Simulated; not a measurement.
# RbFeF₃: which moments are parallel?

RbFeF₃ (space group Pm3̄m, No. 221). Collinear spins, PBEsol+U. Arrows show the moments; their direction in space is only a way to draw them. Other atoms are drawn small. Thin lines mark a cell that repeats in the calculation.

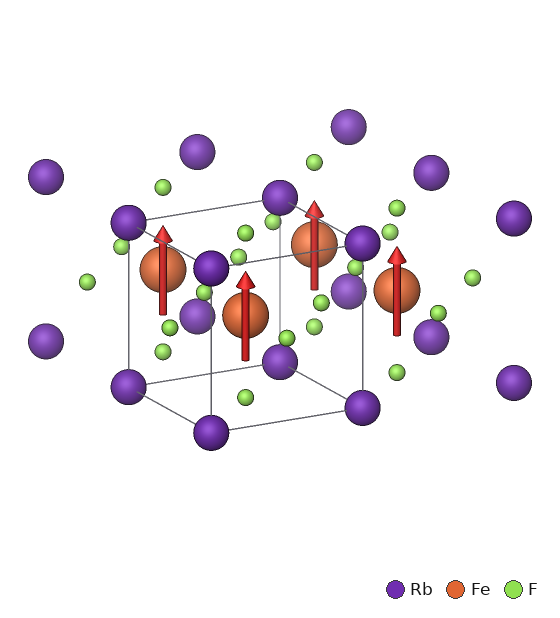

The Fe atoms carry 3.50 μB each, as the program attributes them to the atoms. The cell that ran holds one such atom, so the moments of all Fe atoms are parallel by construction. One run doesn't tell whether another order has a lower energy.

Cost of the run (SCF, PBEsol+U, spin-polarised, RbFeF3, 5 atoms, k-mesh 6×6×6, cutoff 420 eV): 12 s of wall time on 4 threads of Arm Neoverse V1, shared host.
